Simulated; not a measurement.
# Single-point calculation of Ru

Ru (slab, 12 atoms in the cell), computed with DFT PBEsol, scalar-relativistic, plane waves, PAW, no spin polarisation.

The structure derives from an entry of the Crystallography Open Database. It belongs to a series of runs on one base structure; here: the slab alone at its places under the adsorbate. Figures and captions count atoms from 1; the log counts them from 0 in places.

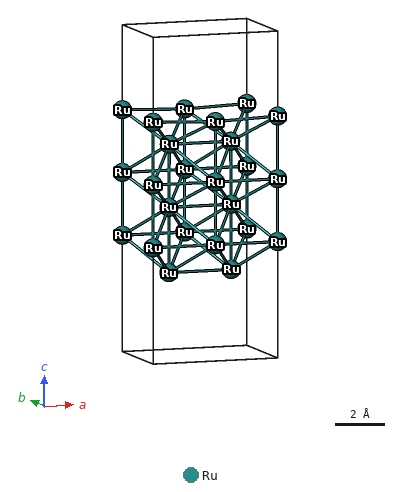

**Figure 1.** The structure (ball-and-stick view of the cell of the calculation, with the vacuum cut short, seen slightly off an axis).

## Input file
```yaml
crystal:
  lattice:
    - [5.41643794, 0.0, 0.0]
    - [0.0, 3.83, 0.0]
    - [0.0, 0.0, 26.6305476005]
  atoms:
    - { symbol: Ru, position: [0.25, 0.5, 0.3379577519] }
    - { symbol: Ru, position: [0.75, 0.5, 0.3379577519] }
    - { symbol: Ru, position: [0.0, 0.0, 0.3888057289] }
    - { symbol: Ru, position: [0.5, 0.0, 0.3888057289] }
    - { symbol: Ru, position: [0.25, 0.5, 0.4396537058] }
    - { symbol: Ru, position: [0.75, 0.5, 0.4396537058] }
    - { symbol: Ru, position: [0.0, 0.0, 0.4866984643] }
    - { symbol: Ru, position: [0.5, 0.0, 0.4864651453] }
    - { symbol: Ru, position: [0.253438686, 0.5, 0.5378240954] }
    - { symbol: Ru, position: [0.746561314, 0.5, 0.5378240954] }
    - { symbol: Ru, position: [0.0, 0.0, 0.5843842774] }
    - { symbol: Ru, position: [0.5, 0.0, 0.5806514805] }
basis:
  ecutwfc: 420.0
  fft_grid_basis: typed
kpoints:
  mp_grid: { grid: [5, 7, 1] }
hamiltonian:
  xc: pbesol
  pseudopotentials: { kind: paw }
scf:
  occupations: { method: gaussian, width: 0.1 }
output:
  forces: true
  eigenvalues: true
  write_density: true
  volumetric_format: npy
efield:
  axis: 3
  dipole_correction: true
  ramp_width: 0.04
```

Machine: 4 threads of Arm Neoverse V2, 24 GiB of memory available, shared host.

Command:
```bash
dft run input.yaml --threads 4 --pin off --max-ram 8847MiB --backend cpu --events-out ev --progress --plain --runs-dir out
```

## Output
```
Engine: dft, aarch64-unknown-linux-gnu
Pseudopotentials: kind: paw
Pseudopotential: Ru, paw, valence charge 16, recommended cutoff 420 eV (normal), Ru.paw
Functional definition: PBEsol
  exchange = pbesol_x
  correlation = pbesol_c
Crystal: 12 atoms, lattice volume = 552.450 Å³
Basis set: ecut = 420 eV, 10755 PW (Γ), exchange–correlation on 80×54×360 points (8 copies of the dense FFT grid, shifted against one another)
Bands: 116, of which v1, the nominal top of the filled ones, is band 96 counted from 1 (95 counted from 0)
Symmetry: 4 space group operations
Space group: Pmm2 (ITA 25), of the structure as read, at distance tolerance 8.2e-5 Å
k-points: 12 of 35
Non-local potential: Ru, projectors of the file, l = 0: 3, l = 1: 2, l = 2: 2, l = 3: 1
PAW form: soft (Blöchl's): semilocal exchange-correlation on the pseudo side does not see the compensation charge
PAW frozen core: Ru, regenerated for the run's functional, and the local potential with it (the file was generated under x = pbe(κ = 0.804, μ = 0.2195149727645171), c = pbe(β = 0.06672455060314922))
PAW one-centre angular grid: Ru, 590 points (default); XC on 64 Gauss nodes
Initial density: superposition of atomic densities (neutral atoms: chi_scale 0, normalization atom), corrected by the library's trained network
Initial wavefunctions: pseudopotential atomic-orbital guess
Functional: x = pbesol(κ = 0.804, μ = 0.12345679012345678), c = pbesol(β = 0.046)
SCF iter   1: F=—  HF=-69787.472583 eV  |F-HF|=—  |Δ(HF+E_count)|=         —  Δρ=7.96e-3  dr2=3.96e-1  ethr=1.77e-3  p=0.007 e·Å  D=2.18e-3 V/Å  ΔV_dip=-0.06 eV  dr2_dipole=8.19e-2  V_vac-E_F(+/−)=4.19/4.25 eV  ⟨swp⟩=7.8  Hψ=5725  notcnv=0
efield: sawtooth ramp at fractional position 0.9412 (placed from the atoms, in the widest stretch of the axis that holds none; the zero of the levels goes with the place), width 0.0400; the density the first Hamiltonian is built on has a dipole p = 0.007 e·Å; the dipole correction subtracts the counter field D = 2.18e-3 V/Å, which shifts the + side's vacuum level by -0.06 eV against the − side's; the planar-averaged density in the ramp window peaks in size at 3.3e-6 e/Å³
preconditioner: auto → LDOS  [metal: Δε(μ)=0.030 eV  Ē_g=4.209 eV  σ=0.100 eV  W_gap=0.17  n_scr=114 (ndim 8)  ℏωp=15.5 eV  f_vac=0.633  D(μ)=16.69/eV (n_scr^D=132)  β→1.0]
SCF iter   2: F=—  HF=-69787.473706 eV  |F-HF|=—  |Δ(HF+E_count)|=   1.12e-3  Δρ=5.05e-3  dr2=1.28e-1  ethr=2.06e-4  p=-0.004 e·Å  D=-1.42e-3 V/Å  ΔV_dip=0.04 eV  dr2_dipole=5.20e-3  V_vac-E_F(+/−)=4.45/4.41 eV  ⟨swp⟩=2.7  Hψ=3282  notcnv=0  defer=116
SCF iter   3: F=—  HF=-69787.441634 eV  |F-HF|=—  |Δ(HF+E_count)|=   3.21e-2  Δρ=1.10e-3  dr2=1.22e-2  ethr=6.65e-5  p=-0.002 e·Å  D=-4.91e-4 V/Å  ΔV_dip=0.01 eV  dr2_dipole=6.10e-4  V_vac-E_F(+/−)=4.44/4.42 eV  ⟨swp⟩=2.4  Hψ=2518  notcnv=0  defer=116
SCF iter   4: F=—  HF=-69787.439770 eV  |F-HF|=—  |Δ(HF+E_count)|=   1.86e-3  Δρ=2.66e-4  dr2=6.14e-4  ethr=6.38e-6  p=-0.002 e·Å  D=-6.25e-4 V/Å  ΔV_dip=0.02 eV  dr2_dipole=6.79e-5  V_vac-E_F(+/−)=4.45/4.43 eV  ⟨swp⟩=3.2  Hψ=2628  notcnv=0  defer=116
SCF iter   5: F=—  HF=-69787.439813 eV  |F-HF|=—  |Δ(HF+E_count)|=   4.29e-5  Δρ=6.52e-5  dr2=5.99e-5  ethr=3.20e-7  p=-0.002 e·Å  D=-7.46e-4 V/Å  ΔV_dip=0.02 eV  dr2_dipole=2.62e-7  V_vac-E_F(+/−)=4.46/4.44 eV  ⟨swp⟩=2.3  Hψ=2124  notcnv=0  defer=116
SCF iter   6: F=—  HF=-69787.438979 eV  |F-HF|=—  |Δ(HF+E_count)|=   8.34e-4  Δρ=2.20e-5  dr2=4.59e-6  ethr=3.12e-8  p=-0.002 e·Å  D=-7.50e-4 V/Å  ΔV_dip=0.02 eV  dr2_dipole=4.23e-8  V_vac-E_F(+/−)=4.47/4.45 eV  ⟨swp⟩=2.0  Hψ=1824  notcnv=0  defer=77
SCF iter   7: F=—  HF=-69787.438982 eV  |F-HF|=—  |Δ(HF+E_count)|=   2.88e-6  Δρ=6.91e-6  dr2=8.01e-7  ethr=2.39e-9  p=-0.002 e·Å  D=-7.66e-4 V/Å  ΔV_dip=0.02 eV  dr2_dipole=1.26e-8  V_vac-E_F(+/−)=4.47/4.45 eV  ⟨swp⟩=2.5  Hψ=2258  notcnv=0  defer=76
SCF iter   8: F=—  HF=-69787.438982 eV  |F-HF|=—  |Δ(HF+E_count)|=   3.48e-7  Δρ=3.14e-6  dr2=1.70e-7  ethr=4.17e-10  p=-0.002 e·Å  D=-7.64e-4 V/Å  ΔV_dip=0.02 eV  dr2_dipole=1.19e-8  V_vac-E_F(+/−)=4.47/4.45 eV  ⟨swp⟩=3.0  Hψ=2339  notcnv=0  defer=76
SCF iter   9: F=-69787.438983 eV  HF=-69787.438983 eV  |F-HF|=8.29e-8  |Δ(HF+E_count)|=   1.82e-7  Δρ=1.06e-6  dr2=1.24e-8  ethr=5.21e-11  p=-0.002 e·Å  D=-7.62e-4 V/Å  ΔV_dip=0.02 eV  dr2_dipole=1.33e-9  V_vac-E_F(+/−)=4.47/4.45 eV  ⟨swp⟩=13.3  Hψ=6233  notcnv=0
SCF 1 converged in 9 iterations: F = -69787.438983 eV  dr2 = 1.24e-8
  greatest PAW one-centre occupation: 0.999 electrons in one spin orbital (limit 2), on the Ru atom at site 0 (counted from 0), in its partial waves of l = 0
```

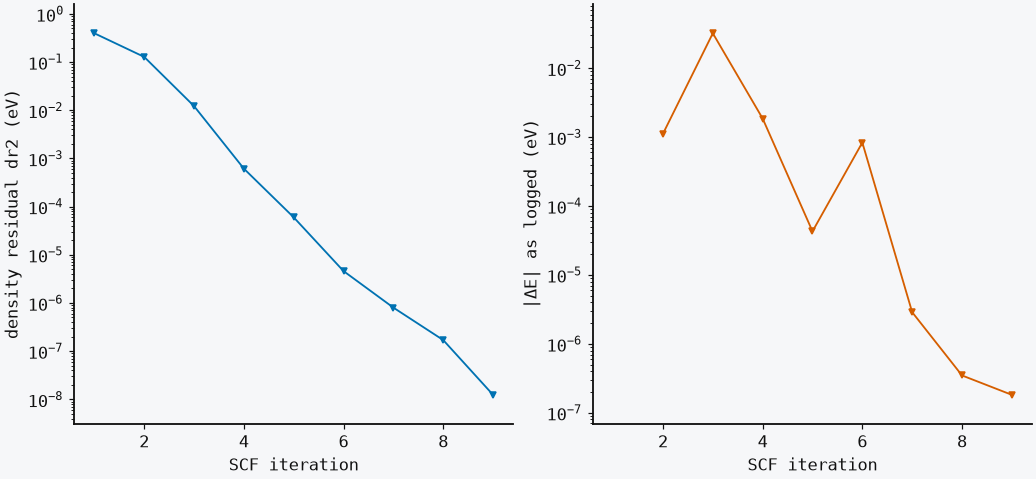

**Figure 2.** Convergence of the self-consistent field: density residual dr2 and size of the energy change against the SCF iteration. The residual falls at every step.

```
SCF converged after 9 iterations
Free energy (F): -69787.438983 eV
Harris-Foulkes:  -69787.438983 eV  (|F-HF|=8.29e-8)
Internal energy: -69787.354056 eV  (E = F + TS)
E sigma→0 (E₀):  -69787.396519 eV
Entropy (-TS):   -0.084927 eV (-7.077 meV/atom)
Fermi energy:    3.767742 eV
Dipole field:    D = -0.000732 V/Å  (p = -0.002236 e·Å, saw-weighted, corrected)
Work function:   Φ+ = 4.4712 eV   Φ− = 4.4517 eV
Levels:          The Fermi level and band energies are counted from a zero that moves with the ramp; work functions are not
--- Per-component energies (eV) ---
  E_band       = -4365.857354
  E_kinetic    = 6151.999959
  E_local      = -371774.889317  (includes V_loc(G=0)·N_el)
  E_nonlocal   = 4148.532015
  E_hartree    = 181313.051879
  E_xc         = -2257.515815
  E_vxc        = -2842.461054  (∫ρ·V_xc dr)
  E_paw        = -40797.022990  (= ΣΔE_a)
  E_vpaw       = -2675.186809  (= ΣTr[D̂ρ^β])
  E_aug_tail   = -0.002428  (compensation charges beyond the density's cutoff)
  E_efield     = 0.000001  (sawtooth field / dipole correction)
  E_vefield    = 0.003943  (∫n·V_field dr)
  E_ewald      = 153425.453090
  E_core_change = 3.039552  (= ΣΔE_core)
  E_smearing   = -0.084927  (= −TS)
  E_closure    = -0.000000  (closes the sum)
  Σ components = -69787.438983   (vs F -69787.438983, Δ=0.00e0)
--- Forces (eV/Å), atoms counted from 1 ---
  atom   1  Ru     0.02048701     0.00000000     2.12133383
  atom   2  Ru    -0.02048701    -0.00000000     2.12133383
  atom   3  Ru     0.00000000     0.00000000    -1.05202798
  atom   4  Ru     0.00000000     0.00000000    -1.23191833
  atom   5  Ru    -0.10387871    -0.00000000    -1.21037297
  atom   6  Ru     0.10387871     0.00000000    -1.21037297
  atom   7  Ru    -0.00000000     0.00000000     0.32647105
  atom   8  Ru    -0.00000000    -0.00000000     0.14949092
  atom   9  Ru    -0.24587313     0.00000000     0.66162030
  atom  10  Ru     0.24587313    -0.00000000     0.66162030
  atom  11  Ru     0.00000000    -0.00000000    -1.27556120
  atom  12  Ru     0.00000000     0.00000000    -0.06162651
  max |Σ_I F_I| component: 9.72e-6 eV/Å
--- Band table (eV; the first three rows and the last of 12) ---
  k-point 0: bands = ["-69.2265", "-69.1032", "-69.0766", "-69.0722", "-69.0301", "-69.0175", "-69.0042", "-68.9655", "-68.7390", "-68.5931", "-68.5413", "-68.4944", "-39.5983", "-39.5941", "-39.5140", "-39.4163", "-39.3905", "-39.3582", "-39.3322", "-39.3163", "-39.1169", "-39.1073", "-39.1018", "-39.0721", "-39.0717", "-39.0653", "-38.9922", "-38.9856", "-38.9717", "-38.9507", "-38.9436", "-38.8995", "-38.8795", "-38.7962", "-38.7642", "-38.7218", "-38.6995", "-38.6881", "-38.6635", "-38.6394", "-38.5529", "-38.5278", "-38.4944", "-38.4935", "-38.4701", "-38.4496", "-38.3724", "-38.2875", "-3.6009", "-2.3163", "-2.2715", "-2.1837", "-2.0485", "-1.9009", "-1.7689", "-1.6059", "-1.3042", "-1.0503", "-0.9034", "-0.8410", "-0.6698", "-0.6236", "-0.3209", "-0.0044", "0.2184", "0.2293", "0.3759", "0.3822", "0.4511", "0.5847", "0.6689", "0.8283", "0.8548", "1.1942", "1.2475", "1.3472", "1.4542", "1.5053", "1.8765", "2.0227", "2.4168", "2.4268", "2.4965", "2.6272", "2.6919", "2.7084", "2.9769", "3.0206", "3.2608", "3.4170", "3.4290", "3.5163", "3.7639", "3.8789", "4.0135", "4.1149", "4.2101", "4.2272", "4.4026", "4.6998", "4.7302", "4.8273", "4.9759", "5.0638", "5.0912", "5.1073", "5.1760", "5.2787", "5.5143", "5.6727", "5.6910", "5.8510", "7.3513", "7.5325", "7.7333", "7.8751"]
  k-point 1: bands = ["-69.2169", "-69.1003", "-69.0767", "-69.0721", "-69.0351", "-69.0174", "-69.0076", "-68.9656", "-68.7412", "-68.5935", "-68.5423", "-68.4943", "-39.5880", "-39.5735", "-39.5018", "-39.4869", "-39.4675", "-39.4147", "-39.3705", "-39.2270", "-39.2022", "-39.1377", "-39.0599", "-39.0512", "-39.0060", "-39.0050", "-38.9992", "-38.9891", "-38.9767", "-38.9410", "-38.9179", "-38.8918", "-38.8718", "-38.7950", "-38.7653", "-38.7240", "-38.7029", "-38.6786", "-38.6750", "-38.6354", "-38.5508", "-38.5365", "-38.4920", "-38.4917", "-38.4673", "-38.4522", "-38.3781", "-38.2902", "-3.3493", "-2.1330", "-2.1131", "-2.0045", "-1.9951", "-1.7603", "-1.6384", "-1.5118", "-1.2797", "-1.1503", "-1.0470", "-0.9980", "-0.6769", "-0.6042", "-0.5536", "-0.0456", "-0.0031", "0.1210", "0.4189", "0.6989", "0.8900", "0.9324", "0.9686", "1.0515", "1.1429", "1.1523", "1.2848", "1.4764", "1.6970", "1.7203", "1.7906", "1.9594", "2.1203", "2.4061", "2.4756", "2.4863", "2.6372", "2.6514", "2.8249", "3.2098", "3.3351", "3.3710", "3.4437", "3.4793", "3.5274", "3.6494", "3.9613", "4.0567", "4.0575", "4.0815", "4.1934", "4.3445", "4.4356", "4.7548", "4.8029", "4.8845", "4.9372", "5.2020", "5.2093", "5.4579", "5.5277", "5.5584", "5.6419", "5.6419", "7.4052", "7.5617", "7.5733", "7.7891"]
  k-point 2: bands = ["-69.1905", "-69.0977", "-69.0760", "-69.0719", "-69.0496", "-69.0172", "-69.0139", "-68.9657", "-68.7463", "-68.5945", "-68.5445", "-68.4941", "-39.6128", "-39.5730", "-39.5439", "-39.5433", "-39.5047", "-39.4272", "-39.3986", "-39.2648", "-39.2234", "-39.1731", "-39.0800", "-39.0463", "-38.9888", "-38.9731", "-38.9666", "-38.9562", "-38.9330", "-38.8757", "-38.8683", "-38.8518", "-38.8509", "-38.8317", "-38.7695", "-38.7217", "-38.7191", "-38.6979", "-38.6481", "-38.6306", "-38.5476", "-38.5425", "-38.4905", "-38.4881", "-38.4607", "-38.4573", "-38.3912", "-38.2963", "-2.6790", "-2.0023", "-1.7485", "-1.6725", "-1.6699", "-1.6238", "-1.5057", "-1.3613", "-1.3148", "-1.2289", "-1.0643", "-0.9444", "-0.6973", "-0.2993", "-0.0905", "0.0023", "0.1416", "0.2387", "0.5110", "0.7157", "0.9160", "1.1408", "1.2605", "1.3598", "1.3988", "1.4230", "1.5500", "1.6445", "1.6898", "1.7633", "1.8149", "1.8492", "1.9700", "2.1442", "2.3205", "2.4106", "2.4394", "2.5456", "2.7704", "2.9438", "3.0050", "3.0353", "3.1264", "3.5956", "3.6752", "3.7146", "3.7995", "3.8052", "3.9327", "3.9742", "4.0520", "4.3390", "4.3791", "4.4684", "4.4695", "4.8019", "5.0322", "5.3298", "5.3553", "5.3621", "5.5107", "5.5328", "5.5796", "5.5907", "5.6269", "7.1422", "7.1567", "7.6901"]
  k-point 11: bands = ["-69.1397", "-69.1059", "-69.0914", "-69.0651", "-69.0536", "-69.0352", "-69.0027", "-68.9820", "-68.7466", "-68.5992", "-68.5283", "-68.5121", "-39.5949", "-39.5209", "-39.4970", "-39.4755", "-39.4368", "-39.3731", "-39.3550", "-39.2950", "-39.2569", "-39.1901", "-39.1397", "-39.0673", "-39.0368", "-38.9789", "-38.9569", "-38.9487", "-38.9400", "-38.9098", "-38.9035", "-38.8575", "-38.8499", "-38.8302", "-38.8110", "-38.7868", "-38.6694", "-38.6328", "-38.6116", "-38.5793", "-38.5477", "-38.5294", "-38.5092", "-38.4989", "-38.4775", "-38.4545", "-38.4525", "-38.4397", "-1.4612", "-1.3081", "-1.2932", "-1.1578", "-1.0776", "-0.8079", "-0.7886", "-0.6087", "-0.2800", "-0.2138", "-0.0961", "-0.0501", "0.0187", "0.1001", "0.1437", "0.2138", "0.3562", "0.4609", "0.6130", "0.7000", "0.7295", "0.7808", "0.9319", "0.9526", "0.9682", "1.1519", "1.3001", "1.3554", "1.3932", "1.4060", "1.5497", "1.6484", "1.6820", "1.7421", "2.0050", "2.1886", "2.2416", "2.2902", "2.3340", "2.4497", "2.5277", "2.7127", "2.7377", "2.7933", "2.8516", "2.8710", "3.0430", "3.1907", "3.4446", "3.6002", "3.6282", "3.7082", "3.7577", "3.8857", "4.2072", "4.4575", "4.4766", "4.7121", "4.7671", "4.8641", "4.9743", "5.0280", "5.8393", "6.1970", "6.5728", "7.0121", "7.0935", "7.5544"]
```

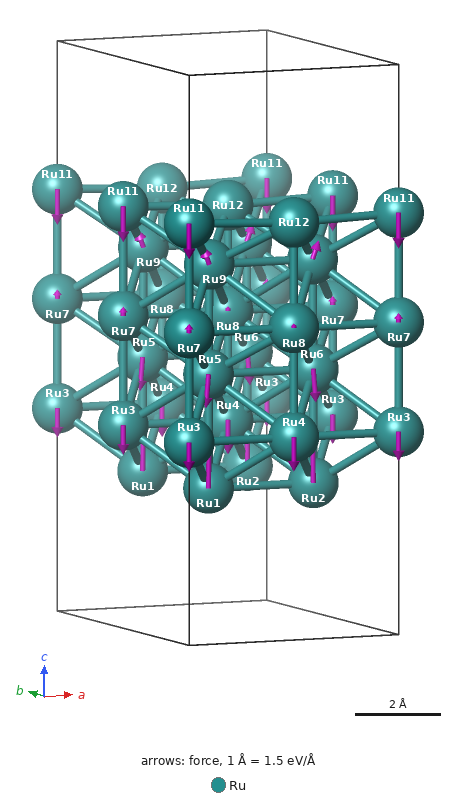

**Figure 3.** Forces on the atoms as pink arrows (ball-and-stick view of the 1 × 2 repeat of the cell, with the vacuum cut short, seen slightly off an axis; atoms are numbered from 1 in the order of the input); the smallest are left out. The largest act on Ru1, Ru2 (2.12 eV/Å); Ru11 (1.28 eV/Å); Ru4 (1.23 eV/Å); Ru5, Ru6 (1.21 eV/Å), among others. The geometry is not a stationary point of this energy.

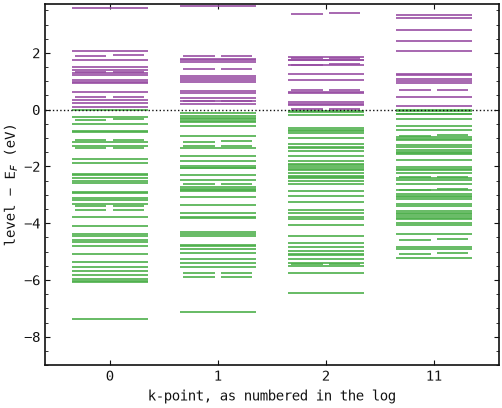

**Figure 4.** Kohn–Sham levels near the Fermi level (dotted) at the few k-points that the log prints; levels within 0.02 eV of each other stand side by side. The system is metallic on the full mesh.

## Key numbers

- outcome: converged
- electrons treated: 192
- free energy: −69787.4390 eV
- work function, top face: 4.47 eV
- work function, bottom face: 4.45 eV
- Fermi energy: 3.768 eV
- gap on the k-point mesh: none (metallic)
- work function (upper face): 4.47 eV
- largest force (length of the vector): 2.121 eV/Å
- wall time: 19 s (CPU time 73 s)
- peak memory: 1.6 GiB
